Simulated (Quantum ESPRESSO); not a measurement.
# How the atoms of HfS₂ vibrate

HfS₂ (space group P3̄m1, No. 164), a = 3.549 Å and c = 5.675 Å. The arrows show how the atoms move in two of the vibrations at the zone centre; half a period later all arrows turn round. Modes computed with LDA in Quantum ESPRESSO, at the computed lattice constants.

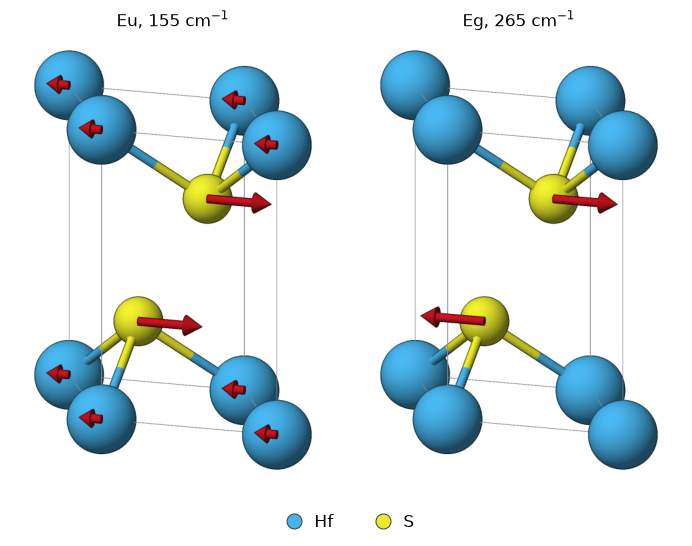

The Eu mode at 155 cm⁻¹ is twofold, so the motion can also point elsewhere; in it S has 74 % of the kinetic energy. The Eg mode at 265 cm⁻¹ is twofold, so the motion can also point elsewhere; in it only S atoms move. It absorbs no infrared light. The electric field that a polar vibration sets up near the zone centre splits off a longitudinal mode at a higher frequency, which isn't drawn here.

Measured cost of this study's runs, whether or not they are used above (LDA, HfS2, 3 atoms, k-mesh 9×9×4, cutoff 58 Ry), on shared hosts:

| program | run | hardware | wall time |
| --- | --- | --- | --- |
| Quantum ESPRESSO's pw.x | SCF | 4 MPI ranks of Arm Neoverse V1 | 16 s |
| Quantum ESPRESSO's ph.x | phonons by linear response | 4 MPI ranks of Arm Neoverse V1 | 6.6 min |
| Quantum ESPRESSO's dynmat.x | zone-centre modes, IR and Raman | 1 thread of Arm Neoverse V1 | 0.45 s |

Each time is that of one step. Some steps read the files of earlier runs, which need not all be listed here.

[This study's Quantum ESPRESSO runs used version 7.5.]
